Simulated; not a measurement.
# Neighbours in KFeS₂O₈, shell by shell

KFeS₂O₈ (space group C2/m, No. 12), a = 8.011 Å, b = 5.146 Å, c = 7.596 Å and β = 95.4°. The picture shows the structure after relaxing cell and atoms with LDA.

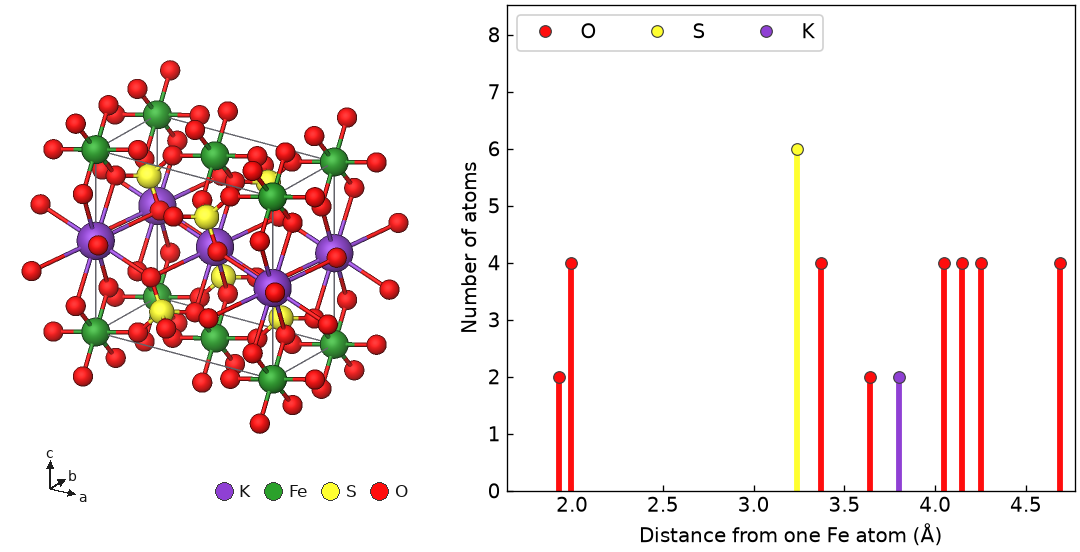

Counting outward from one Fe, the atoms come in shells: 2 O at 1.93 Å, 4 O at 1.99 Å, 6 S at 3.24 Å and 4 O at 3.37 Å. These are the distances at which a pair distribution function of the crystal peaks.

| distance (Å) | element | atoms |
| --- | --- | --- |
| 1.928 | O | 2 |
| 1.993 | O | 4 |
| 3.237 | S | 6 |
| 3.372 | O | 4 |
| 3.640 | O | 2 |
| 3.798 | K | 2 |
| 4.046 | O | 4 |
| 4.150 | O | 4 |
| 4.251 | O | 4 |
| 4.687 | O | 4 |

The relaxed cell's volume is 5.3 % smaller than the measured one.

The run (cell relaxation, LDA, spin-polarised, KFeS2O8, 12 atoms, k-mesh 6×6×4, cutoff 420 eV) took 2.8 min on 4 threads of Arm Neoverse V2, shared host.
